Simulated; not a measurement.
## Charge state +1 of V_K (site 2) in K2MoO4 (C2/m)

How does the lattice of K2MoO4 (C2/m) respond to V_K (site 2) at charge +1, and which states lie at the filling edge? The model is a cell of 56 host atoms with 1 K taken out.

Program: an electronic-structure code. Level of theory: plane-wave PAW DFT, PBEsol; relaxation and single points of a defect supercell at fixed charge in a uniform background. Results are calculated unless marked as measured.

### 1. The structure

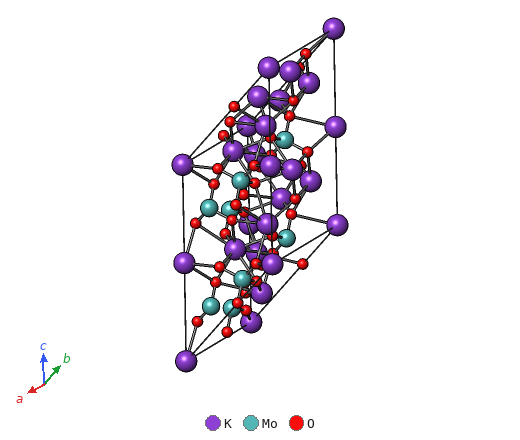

Start, viewed slightly off an axis; potassium purple, molybdenum teal, oxygen red. Bonds to atoms that aren't drawn are left out. Some periodic images of atoms are drawn too.

The cell holds 55 atoms: 15 K, 8 Mo and 32 O. Its edges and angles: a = 9.638 Å, b = 11.282 Å, c = 13.703 Å, α = 44.1°, β = 91.4°, γ = 81.4°. It derives from K2MoO4 (space group C2/m). Nearest the centre at fractional (0.138, 0.627, 0.362): O52 at 2.67 Å, O32 at 2.76 Å, O28 at 2.76 Å, O51 at 2.84 Å, O24 at 2.87 Å, O36 at 2.87 Å, O46 at 3.19 Å, O45 at 3.19 Å. The cell carries charge +1.

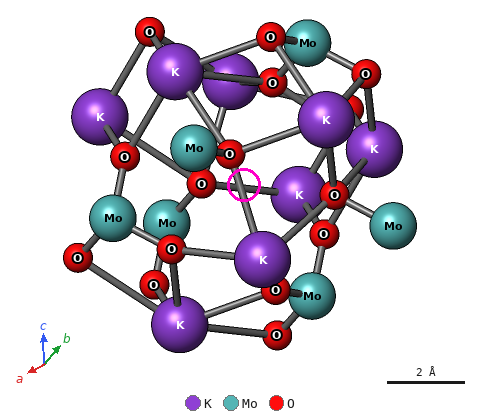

The atoms within 5 Å of the centre. A ring marks the centre wherever it is empty.

Screening for the image-charge correction: ε∞ = (2.71, 2.75, 2.72), ε0 = principal values (5.40, 6.49, 13.84), from a response run on this crystal (DFPT, PBEsol) at that run's own cell.

The cell's shortest repeat is 9.6 Å.

### 2. Relaxing the atoms, PBEsol

Random displacements of about 0.05 Å break the site symmetry at the start, so that the relaxation can reach a distorted minimum if there is one. Forces are taken at one point at (¼, ¼, ¼). The cell holds 1 electron fewer than the neutral one, with a uniform background that keeps it neutral on the whole.

A first try with fixed occupations did not converge (60 cycles in all, 48 s). This run has a Fermi–Dirac width of 0.01 eV.

Contents of qp1.relax_smeared/input.yaml:

```yaml
crystal:
  lattice:
    - [-3.24276049, 6.0559037, 6.76040207]
    - [9.04886798, 0.0, 6.73828767]
    - [12.29162847, 6.0559037, -0.0221144]
  atoms:
    - { symbol: K, position: [0.13761593, 0.62723073, 0.36238407] }
    - { symbol: K, position: [0.13761593, 0.62723073, 0.86238407] }
    - { symbol: K, position: [0.63761593, 0.12723073, 0.36238407] }
    - { symbol: K, position: [0.63761593, 0.12723073, 0.86238407] }
    - { symbol: K, position: [0.36238407, 0.87276927, 0.13761593] }
    - { symbol: K, position: [0.36238407, 0.87276927, 0.63761593] }
    - { symbol: K, position: [0.86238407, 0.37276927, 0.13761593] }
    - { symbol: K, position: [0.86238407, 0.37276927, 0.63761593] }
    - { symbol: K, position: [0.20372179, 0.04731594, 0.29627821] }
    - { symbol: K, position: [0.20372179, 0.04731594, 0.79627821] }
    - { symbol: K, position: [0.70372179, 0.54731594, 0.29627821] }
    - { symbol: K, position: [0.70372179, 0.54731594, 0.79627821] }
    - { symbol: K, position: [0.29627821, 0.45268406, 0.20372179] }
    - { symbol: K, position: [0.29627821, 0.45268406, 0.70372179] }
    - { symbol: K, position: [0.79627821, 0.95268406, 0.20372179] }
    - { symbol: K, position: [0.79627821, 0.95268406, 0.70372179] }
    - { symbol: Mo, position: [0.47504714, 0.29941831, 0.02495286] }
    - { symbol: Mo, position: [0.47504714, 0.29941831, 0.52495286] }
    - { symbol: Mo, position: [0.97504714, 0.79941831, 0.02495286] }
    - { symbol: Mo, position: [0.97504714, 0.79941831, 0.52495286] }
    - { symbol: Mo, position: [0.02495286, 0.20058169, 0.47504714] }
    - { symbol: Mo, position: [0.02495286, 0.20058169, 0.97504714] }
    - { symbol: Mo, position: [0.52495286, 0.70058169, 0.47504714] }
    - { symbol: Mo, position: [0.52495286, 0.70058169, 0.97504714] }
    - { symbol: O, position: [0.41436176, 0.51096924, 0.34694589] }
    - { symbol: O, position: [0.41436176, 0.51096924, 0.84694589] }
    - { symbol: O, position: [0.91436176, 0.01096924, 0.34694589] }
    - { symbol: O, position: [0.91436176, 0.01096924, 0.84694589] }
    - { symbol: O, position: [0.34694589, 0.72772311, 0.41436176] }
    - { symbol: O, position: [0.34694589, 0.72772311, 0.91436176] }
    - { symbol: O, position: [0.84694589, 0.22772311, 0.41436176] }
    - { symbol: O, position: [0.84694589, 0.22772311, 0.91436176] }
    - { symbol: O, position: [0.08563824, 0.98903076, 0.15305411] }
    - { symbol: O, position: [0.08563824, 0.98903076, 0.65305411] }
    - { symbol: O, position: [0.58563824, 0.48903076, 0.15305411] }
    - { symbol: O, position: [0.58563824, 0.48903076, 0.65305411] }
    - { symbol: O, position: [0.15305411, 0.77227689, 0.08563824] }
    - { symbol: O, position: [0.15305411, 0.77227689, 0.58563824] }
    - { symbol: O, position: [0.65305411, 0.27227689, 0.08563824] }
    - { symbol: O, position: [0.65305411, 0.27227689, 0.58563824] }
    - { symbol: O, position: [0.13656592, 0.22467252, 0.36343408] }
    - { symbol: O, position: [0.13656592, 0.22467252, 0.86343408] }
    - { symbol: O, position: [0.63656592, 0.72467252, 0.36343408] }
    - { symbol: O, position: [0.63656592, 0.72467252, 0.86343408] }
    - { symbol: O, position: [0.36343408, 0.27532748, 0.13656592] }
    - { symbol: O, position: [0.36343408, 0.27532748, 0.63656592] }
    - { symbol: O, position: [0.86343408, 0.77532748, 0.13656592] }
    - { symbol: O, position: [0.86343408, 0.77532748, 0.63656592] }
    - { symbol: O, position: [0.47534799, 0.14239928, 0.02465201] }
    - { symbol: O, position: [0.47534799, 0.14239928, 0.52465201] }
    - { symbol: O, position: [0.97534799, 0.64239928, 0.02465201] }
    - { symbol: O, position: [0.97534799, 0.64239928, 0.52465201] }
    - { symbol: O, position: [0.02465201, 0.35760072, 0.47534799] }
    - { symbol: O, position: [0.02465201, 0.35760072, 0.97534799] }
    - { symbol: O, position: [0.52465201, 0.85760072, 0.47534799] }
    - { symbol: O, position: [0.52465201, 0.85760072, 0.97534799] }
  supercell: [1, 1, 1]
  defects: [{ vacancy: 0 }]
total_charge: 1
basis:
  ecutwfc: 420
  xc_grid: 2
hamiltonian:
  xc: pbesol
kpoints:
  mp_grid: { grid: [1, 1, 1], shift: [0.25, 0.25, 0.25] }
scf:
  occupations: { method: fermi_dirac, width: 0.01 }
  max_iter: 60
output:
  forces: true
  charged_corrections:
    epsilon: [2.71, 2.75, 2.72]
    static_epsilon: [[6.43, 0.0, -0.24], [0.0, 13.84, 0.0], [-0.24, 0.0, 5.46]]
relax:
  f_tol: 0.02
  max_steps: 80
  random_displacement: { amplitude: 0.05, seed: 1435 }
checkpoint:
  write: "../qp1.relax_smeared.run"
  compress: false
  write_wavefunctions: true
  write_every: 100000
```

Launch:

```
> dft run input.yaml --threads 4 --pin off --max-ram 7536MiB --backend cpu --events-out ev --progress --plain --runs-dir out
```

Numbers of over 12 decimals in the logs are rounded to 6 here.

Log:

```text
[... repeated set-up lines and file paths are left out, and long positions are rounded to six places ...]
Engine: dft, aarch64-unknown-linux-gnu
Pseudopotentials: kind: paw
Pseudopotential: K, paw, valence charge 9, recommended cutoff 420 eV (normal), K.paw
Pseudopotential: Mo, paw, valence charge 14, recommended cutoff 420 eV (normal), Mo.paw
Pseudopotential: O, paw, valence charge 6, recommended cutoff 420 eV (normal), O.paw
Functional definition: PBEsol
  exchange = pbesol_x
  correlation = pbesol_c
Crystal: 55 atoms, lattice volume = 1005.578 Å³
Basis set: ecut = 420 eV, 19613 PW (Γ), exchange–correlation on 144×160×192 points (8 copies of the dense FFT grid, shifted against one another)
Bands: 274, of which v1, the nominal top of the filled ones, is band 219 counted from 1 (218 counted from 0)
Symmetry: 1 space group operations
k-points: 1
Non-local potential: K, projectors of the file, l = 0: 3, l = 1: 2, l = 2: 2
Non-local potential: Mo, projectors of the file, l = 0: 3, l = 1: 2, l = 2: 2, l = 3: 1
Non-local potential: O, projectors of the file, l = 0: 2, l = 1: 2, l = 2: 1
PAW form: soft (Blöchl's): semilocal exchange-correlation on the pseudo side does not see the compensation charge
PAW frozen core: K, regenerated for the run's functional, and the local potential with it (the file was generated under x = pbe(κ = 0.804, μ = 0.219515), c = pbe(β = 0.066725))
PAW frozen core: Mo, regenerated for the run's functional, and the local potential with it (the file was generated under x = pbe(κ = 0.804, μ = 0.219515), c = pbe(β = 0.066725))
PAW frozen core: O, regenerated for the run's functional, and the local potential with it (the file was generated under x = pbe(κ = 0.804, μ = 0.219515), c = pbe(β = 0.066725))
PAW one-centre angular grid: K, 110 points (default); XC on 64 Gauss nodes
PAW one-centre angular grid: Mo, 590 points (default); XC on 64 Gauss nodes
PAW one-centre angular grid: O, 110 points (default); XC on 64 Gauss nodes
Initial density: superposition of atomic densities (neutral atoms scaled as one to the charged cell's electrons: chi_scale 0, normalization atom), corrected by the library's trained network
Initial wavefunctions: pseudopotential atomic-orbital guess
Functional: x = pbesol(κ = 0.804, μ = 0.123457), c = pbesol(β = 0.046)
SCF iter   1: F=—  HF=-79902.731966 eV  |F-HF|=—  |Δ(HF+E_count)|=         —  Δρ=2.93e-2  dr2=1.37e1  ethr=1.77e-3  ⟨swp⟩=6.0  Hψ=1100  notcnv=0
preconditioner: auto → Resta (q_TF=auto, 2.375 Å⁻¹)  ε∞=4.0  [insulator: Δε(μ)=0.138 eV  Ē_g=12.514 eV  σ=0.010 eV  W_gap=1.00  n_scr=228 (ndim 8)  ℏωp=21.7 eV  f_vac=0.130  D(μ)=0.41/eV (n_scr^D=0)  ε∞_Penn≈4.0]
SCF iter   2: F=—  HF=-79905.011947 eV  |F-HF|=—  |Δ(HF+E_count)|=    2.28e0  Δρ=3.94e-2  dr2=1.94e1  ethr=1.77e-3  ⟨swp⟩=3.0  Hψ=495  notcnv=0  defer=50
SCF iter   3: F=—  HF=-79902.950142 eV  |F-HF|=—  |Δ(HF+E_count)|=    2.06e0  Δρ=2.55e-2  dr2=9.02e0  ethr=1.77e-3  ⟨swp⟩=3.0  Hψ=496  notcnv=0  defer=50
SCF iter   4: F=—  HF=-79902.426891 eV  |F-HF|=—  |Δ(HF+E_count)|=   5.23e-1  Δρ=2.50e-2  dr2=9.67e0  ethr=1.77e-3  ⟨swp⟩=2.0  Hψ=321  notcnv=0  defer=47
SCF iter   5: F=—  HF=-79902.216525 eV  |F-HF|=—  |Δ(HF+E_count)|=   2.10e-1  Δρ=1.75e-2  dr2=4.74e0  ethr=1.77e-3  ⟨swp⟩=1.0  Hψ=227  notcnv=0  defer=47
SCF iter   6: F=—  HF=-79902.095858 eV  |F-HF|=—  |Δ(HF+E_count)|=   1.21e-1  Δρ=1.20e-2  dr2=2.42e0  ethr=1.08e-3  ⟨swp⟩=3.0  Hψ=548  notcnv=0  defer=49
SCF iter   7: F=—  HF=-79902.027216 eV  |F-HF|=—  |Δ(HF+E_count)|=   6.86e-2  Δρ=2.21e-2  dr2=7.64e0  ethr=5.53e-4  ⟨swp⟩=5.0  Hψ=691  notcnv=0  defer=49  recentre
SCF iter   8: F=—  HF=-79902.006842 eV  |F-HF|=—  |Δ(HF+E_count)|=   2.04e-2  Δρ=1.04e-2  dr2=1.94e0  ethr=5.53e-4  ⟨swp⟩=2.0  Hψ=258  notcnv=0  defer=49
SCF iter   9: F=—  HF=-79902.014009 eV  |F-HF|=—  |Δ(HF+E_count)|=   7.17e-3  Δρ=1.71e-2  dr2=4.92e0  ethr=4.44e-4  ⟨swp⟩=2.0  Hψ=318  notcnv=0  defer=49  recentre
SCF iter  10: F=—  HF=-79901.942704 eV  |F-HF|=—  |Δ(HF+E_count)|=   7.13e-2  Δρ=8.83e-3  dr2=1.16e0  ethr=4.44e-4  ⟨swp⟩=1.0  Hψ=225  notcnv=0  defer=49
SCF iter  11: F=—  HF=-79901.913967 eV  |F-HF|=—  |Δ(HF+E_count)|=   2.87e-2  Δρ=1.37e-2  dr2=3.33e0  ethr=2.64e-4  ⟨swp⟩=1.0  Hψ=225  notcnv=0  defer=49  recentre
SCF iter  12: F=—  HF=-79901.885775 eV  |F-HF|=—  |Δ(HF+E_count)|=   2.82e-2  Δρ=6.72e-3  dr2=7.71e-1  ethr=2.64e-4  ⟨swp⟩=1.0  Hψ=225  notcnv=0  defer=49
SCF iter  13: F=—  HF=-79901.876471 eV  |F-HF|=—  |Δ(HF+E_count)|=   9.30e-3  Δρ=9.38e-3  dr2=1.31e0  ethr=1.76e-4  ⟨swp⟩=3.0  Hψ=547  notcnv=0  defer=49
SCF iter  14: F=—  HF=-79901.864131 eV  |F-HF|=—  |Δ(HF+E_count)|=   1.23e-2  Δρ=8.34e-3  dr2=1.07e0  ethr=1.76e-4  ⟨swp⟩=1.0  Hψ=225  notcnv=0  defer=49
SCF iter  15: F=—  HF=-79901.857170 eV  |F-HF|=—  |Δ(HF+E_count)|=   6.96e-3  Δρ=5.50e-3  dr2=5.49e-1  ethr=1.76e-4  ⟨swp⟩=1.0  Hψ=225  notcnv=0  defer=49
SCF iter  16: F=—  HF=-79901.849910 eV  |F-HF|=—  |Δ(HF+E_count)|=   7.26e-3  Δρ=4.20e-3  dr2=3.42e-1  ethr=1.25e-4  ⟨swp⟩=1.0  Hψ=225  notcnv=0  defer=49
SCF iter  17: F=—  HF=-79901.844119 eV  |F-HF|=—  |Δ(HF+E_count)|=   5.79e-3  Δρ=2.02e-3  dr2=5.73e-2  ethr=7.82e-5  ⟨swp⟩=1.0  Hψ=225  notcnv=0  defer=49
SCF iter  18: F=—  HF=-79901.844320 eV  |F-HF|=—  |Δ(HF+E_count)|=   2.01e-4  Δρ=2.35e-3  dr2=9.28e-2  ethr=1.31e-5  ⟨swp⟩=6.0  Hψ=236  notcnv=0  defer=49
SCF iter  19: F=—  HF=-79901.843075 eV  |F-HF|=—  |Δ(HF+E_count)|=   1.24e-3  Δρ=9.47e-4  dr2=1.33e-2  ethr=1.31e-5  ⟨swp⟩=4.0  Hψ=319  notcnv=0  defer=48
SCF iter  20: F=—  HF=-79901.843091 eV  |F-HF|=—  |Δ(HF+E_count)|=   1.58e-5  Δρ=1.06e-3  dr2=1.91e-2  ethr=3.03e-6  ⟨swp⟩=1.0  Hψ=226  notcnv=0  defer=48
SCF iter  21: F=—  HF=-79901.842853 eV  |F-HF|=—  |Δ(HF+E_count)|=   2.38e-4  Δρ=5.02e-4  dr2=3.72e-3  ethr=3.03e-6  ⟨swp⟩=1.0  Hψ=226  notcnv=0  defer=48
SCF iter  22: F=—  HF=-79901.843015 eV  |F-HF|=—  |Δ(HF+E_count)|=   1.62e-4  Δρ=2.03e-4  dr2=3.91e-4  ethr=8.49e-7  ⟨swp⟩=1.0  Hψ=226  notcnv=0  defer=48
SCF iter  23: F=—  HF=-79901.843022 eV  |F-HF|=—  |Δ(HF+E_count)|=   7.60e-6  Δρ=1.20e-4  dr2=1.36e-4  ethr=8.92e-8  ⟨swp⟩=1.0  Hψ=226  notcnv=0  defer=48
SCF iter  24: F=—  HF=-79901.843034 eV  |F-HF|=—  |Δ(HF+E_count)|=   1.15e-5  Δρ=8.34e-5  dr2=8.05e-5  ethr=3.11e-8  ⟨swp⟩=1.0  Hψ=226  notcnv=0  defer=48
SCF iter  25: F=—  HF=-79901.843039 eV  |F-HF|=—  |Δ(HF+E_count)|=   5.19e-6  Δρ=5.06e-5  dr2=3.10e-5  ethr=1.84e-8  ⟨swp⟩=1.0  Hψ=226  notcnv=0  defer=48
SCF iter  26: F=-79901.843041 eV  HF=-79901.843043 eV  |F-HF|=2.03e-6  |Δ(HF+E_count)|=   3.71e-6  Δρ=3.07e-5  dr2=9.68e-6  ethr=2.28e-9  ⟨swp⟩=3.0  Hψ=716  notcnv=0
[...]
relax step   3: F+E_penalty+E_count = -79903.03389957 eV  Δ(F+E_penalty+E_count) = -1.819e-1 eV  max|allowed force component| = 3.757e-1 eV/Å  Δτ_max = 0.1937 Å  (15 SCF iters, dr2 threshold 1.00e-4 eV, accepted)
relax step   4: F+E_penalty+E_count = -79903.07537444 eV  Δ(F+E_penalty+E_count) = -4.147e-2 eV  max|allowed force component| = 1.099e-1 eV/Å  Δτ_max = 0.2000 Å  (15 SCF iters, dr2 threshold 1.20e-5 eV, accepted)
relax step   5: F+E_penalty+E_count = -79903.08374018 eV  Δ(F+E_penalty+E_count) = -8.366e-3 eV  max|allowed force component| = 4.603e-2 eV/Å  Δτ_max = 0.0547 Å  (17 SCF iters, dr2 threshold 1.02e-6 eV, accepted)
relax step   6: F+E_penalty+E_count = -79903.08441086 eV  Δ(F+E_penalty+E_count) = -6.707e-4 eV  max|allowed force component| = 3.460e-2 eV/Å  Δτ_max = 0.0387 Å  (16 SCF iters, accepted)
relax step   7: F+E_penalty+E_count = -79903.08436533 eV  Δ(F+E_penalty+E_count) = +4.553e-5 eV  max|allowed force component| = 6.747e-2 eV/Å  Δτ_max = 0.0390 Å  (15 SCF iters, rejected (line search))
SCF iter   1: F=—  HF=-79903.086486 eV  |F-HF|=—  |Δ(HF+E_count)|=         —  Δρ=1.32e-3  dr2=1.55e-2  ethr=3.87e-5  ⟨swp⟩=5.0  Hψ=734  notcnv=0  defer=38
SCF iter   2: F=—  HF=-79903.085436 eV  |F-HF|=—  |Δ(HF+E_count)|=   1.05e-3  Δρ=6.24e-4  dr2=4.10e-3  ethr=3.55e-6  ⟨swp⟩=2.0  Hψ=360  notcnv=0  defer=38
SCF iter   3: F=—  HF=-79903.085025 eV  |F-HF|=—  |Δ(HF+E_count)|=   4.11e-4  Δρ=3.90e-4  dr2=2.36e-3  ethr=9.37e-7  ⟨swp⟩=2.0  Hψ=328  notcnv=0  defer=38
SCF iter   4: F=—  HF=-79903.084870 eV  |F-HF|=—  |Δ(HF+E_count)|=   1.55e-4  Δρ=2.69e-4  dr2=1.15e-3  ethr=5.40e-7  ⟨swp⟩=2.0  Hψ=261  notcnv=0  defer=38
SCF iter   5: F=—  HF=-79903.084886 eV  |F-HF|=—  |Δ(HF+E_count)|=   1.65e-5  Δρ=2.17e-4  dr2=7.03e-4  ethr=2.61e-7  ⟨swp⟩=2.0  Hψ=276  notcnv=0  defer=38
SCF iter   6: F=—  HF=-79903.084800 eV  |F-HF|=—  |Δ(HF+E_count)|=   8.67e-5  Δρ=1.03e-4  dr2=1.53e-4  ethr=1.60e-7  ⟨swp⟩=2.0  Hψ=274  notcnv=0  defer=38
SCF iter   7: F=—  HF=-79903.084788 eV  |F-HF|=—  |Δ(HF+E_count)|=   1.13e-5  Δρ=5.51e-5  dr2=4.59e-5  ethr=3.50e-8  ⟨swp⟩=1.0  Hψ=236  notcnv=0  defer=38
SCF iter   8: F=—  HF=-79903.084962 eV  |F-HF|=—  |Δ(HF+E_count)|=   1.74e-4  Δρ=3.13e-5  dr2=1.51e-5  ethr=1.05e-8  ⟨swp⟩=2.0  Hψ=267  notcnv=0  defer=38
SCF iter   9: F=—  HF=-79903.084962 eV  |F-HF|=—  |Δ(HF+E_count)|=   3.93e-7  Δρ=2.32e-5  dr2=8.07e-6  ethr=3.45e-9  ⟨swp⟩=2.0  Hψ=392  notcnv=0  defer=38
SCF iter  10: F=—  HF=-79903.084961 eV  |F-HF|=—  |Δ(HF+E_count)|=   5.39e-7  Δρ=1.38e-5  dr2=2.83e-6  ethr=1.84e-9  ⟨swp⟩=2.0  Hψ=386  notcnv=0  defer=38
SCF iter  11: F=—  HF=-79903.084961 eV  |F-HF|=—  |Δ(HF+E_count)|=   8.81e-8  Δρ=8.82e-6  dr2=1.18e-6  ethr=6.45e-10  ⟨swp⟩=1.0  Hψ=236  notcnv=0  defer=38
SCF iter  12: F=—  HF=-79903.084961 eV  |F-HF|=—  |Δ(HF+E_count)|=   4.02e-8  Δρ=5.91e-6  dr2=5.43e-7  ethr=2.68e-10  ⟨swp⟩=1.0  Hψ=236  notcnv=0  defer=38
SCF iter  13: F=—  HF=-79903.084961 eV  |F-HF|=—  |Δ(HF+E_count)|=   2.69e-8  Δρ=4.00e-6  dr2=2.40e-7  ethr=1.24e-10  ⟨swp⟩=2.0  Hψ=272  notcnv=0  defer=38
SCF iter  14: F=—  HF=-79903.084961 eV  |F-HF|=—  |Δ(HF+E_count)|=   1.44e-8  Δρ=2.65e-6  dr2=1.10e-7  ethr=5.47e-11  ⟨swp⟩=2.0  Hψ=276  notcnv=0  defer=38
SCF iter  15: F=-79903.084961 eV  HF=-79903.084961 eV  |F-HF|=4.32e-8  |Δ(HF+E_count)|=   5.50e-9  Δρ=1.76e-6  dr2=5.01e-8  ethr=2.28e-11  ⟨swp⟩=3.0  Hψ=708  notcnv=0
SCF 8 converged in 15 iterations: F = -79903.084961 eV  dr2 = 5.01e-8
relax step   8: F+E_penalty+E_count = -79903.08496108 eV  Δ(F+E_penalty+E_count) = -5.502e-4 eV  max|allowed force component| = 7.255e-3 eV/Å  Δτ_max = 0.0195 Å  (15 SCF iters, accepted)
NSCF: frozen V_eff on 1 k-points
the band table was solved once a step of the walk had ended and its energy, with any forces and stress, was formed, with the checks that follow a solve (1017 applications of the Hamiltonian). They found nothing against the state; [...]
SCF converged after 15 iterations
Free energy (F): -79903.084961 eV
Harris-Foulkes:  -79903.084961 eV  (|F-HF|=4.32e-8)
Internal energy: -79903.059626 eV  (E = F + TS)
E sigma→0 (E₀):  -79903.072293 eV
Entropy (-TS):   -0.025335 eV (-0.461 meV/atom)
Fermi energy:    2.966446 eV
--- Per-component energies (eV) ---
  E_band       = -4315.904325
  E_kinetic    = 12870.896627
  E_local      = -37063.204136  (includes V_loc(G=0)·N_el)
  E_nonlocal   = 2890.297007
  E_hartree    = 13472.398045
  E_xc         = -5765.496347
  E_vxc        = -7235.774980  (∫ρ·V_xc dr)
  E_paw        = -41434.488535  (= ΣΔE_a)
  E_vpaw       = -2722.992542  (= ΣTr[D̂ρ^β])
  E_aug_tail   = 0.078215  (compensation charges beyond the density's cutoff)
  E_ewald      = -24877.962387
  E_core_change = 4.421885  (= ΣΔE_core)
  E_smearing   = -0.025335  (= −TS)
  E_closure    = -0.000000  (closes the sum)
  E_deformation_potential = 12.674936  (in the stress; not in F)
  Σ components = -79903.084961   (vs F -79903.084961, Δ=0.00e0)
--- Forces (eV/Å), atoms counted from 1 ---
  atom   1  K     -0.00060446     0.00006805     0.00066653
  atom   2  K      0.00053902     0.00231439     0.00001801
  [... 1 atom left out ...]
  atom   4  K      0.00058707     0.00068998     0.00032415
  [... 13 atoms left out ...]
  atom  18  Mo    -0.00256831    -0.00444802     0.00147575
  [... 5 atoms left out ...]
  atom  24  O      0.00040060     0.00066213     0.00037402
  [... 3 atoms left out ...]
  atom  28  O     -0.00024872     0.00011831    -0.00122165
  [... 3 atoms left out ...]
  atom  32  O      0.00070186     0.00005313     0.00240592
  [... 3 atoms left out ...]
  atom  36  O     -0.00016442     0.00076525     0.00003395
  [... 8 atoms left out ...]
  atom  45  O     -0.00060098    -0.00001168    -0.00218179
  atom  46  O      0.00126029     0.00006896    -0.00019258
  [... 4 atoms left out ...]
  atom  51  O     -0.00053088    -0.00016123    -0.00020716
  atom  52  O     -0.00298733     0.00018040    -0.00011748
  [... 3 atoms left out ...]
  max |Σ_I F_I| component: 6.26e-5 eV/Å
--- Charged-cell corrections in eV (Makov–Payne, q = +1.000 e, ε = [[6.430, 0.000, -0.240], [0.000, 13.840, 0.000], [-0.240, 0.000, 5.460]]) ---
  F (periodic)     = -79903.084961  (uncorrected; the corrections below are reported, never added to it)
  E_corr1          = +0.250368  (monopole, q²α_M/2ε̄L, of the cell on which ε is isotropic)
  F Makov-Payne    = -79902.834593  (F + E_corr1; no measured alignment; for a localised charge, not one spread in a band: unchecked)
  no potential alignment in this run, which stands beside a crystal: run the host's input off dft write-host-input, and read the two finished runs by dft place-levels (neither reads a slab, a wire or a sheet, whose cell leaves a vacuum)
--- Band table (eV) ---
  k-point 0: bands = ["-57.0439", "-57.0396", "-57.0159", "-57.0047", [... 266 left out ...] "11.3905", "11.6033", "11.7080", "11.7646"]
--- Relaxed structure (8 steps of the walk, 7 accepted, 0 SCFs on fresh bases) ---
  F+E_penalty+E_count = -79903.08496108 eV   max|allowed force component| = 7.255e-3 eV/Å
  atoms:
    - { symbol: K, position: [0.138980, 0.623347, 0.867013] }
    - { symbol: K, position: [0.634029, 0.130473, 0.359773] }
    [... 1 atom left out ...]
    - { symbol: K, position: [0.341352, 0.852788, 0.159031] }
    [... 13 atoms left out ...]
    - { symbol: Mo, position: [0.970322, 0.806022, 0.016887] }
    [... 5 atoms left out ...]
    - { symbol: O, position: [0.423225, 0.506584, 0.352701] }
    [... 3 atoms left out ...]
    - { symbol: O, position: [0.362377, 0.746498, 0.410716] }
    [... 3 atoms left out ...]
    - { symbol: O, position: [0.089453, 1.013387, 0.139580] }
    [... 3 atoms left out ...]
    - { symbol: O, position: [0.148052, 0.779706, 0.076701] }
    [... 8 atoms left out ...]
    - { symbol: O, position: [0.382900, 0.256118, 0.651934] }
    - { symbol: O, position: [0.849129, 0.792249, 0.118114] }
    [... 4 atoms left out ...]
    - { symbol: O, position: [0.962957, 0.643564, 0.537503] }
    - { symbol: O, position: [0.029054, 0.344395, 0.483007] }
    [... 3 atoms left out ...]
```

Elapsed: 3.1 min, on 4 threads of Arm Neoverse V1, shared host; peak memory 1.9 GiB.

(Part 1 of 2 ends here.)

[Logs are printed without paths, hosts, clocks, repeated set-up lines and the standing remarks that a program may print on its own settings, such as how far it seeks lower states.]

[Hosts, paths, dates, database ids (printed as entryN), source tags and the programs' standing remarks are cut or masked in the printed files.]

[A defect's name tells the site on which it was built; relaxed atoms can leave that site.]

[For some hosts the program warned that the k-mesh of the response run may be too coarse for force constants and the static dielectric constant; such warnings are not shown here.]
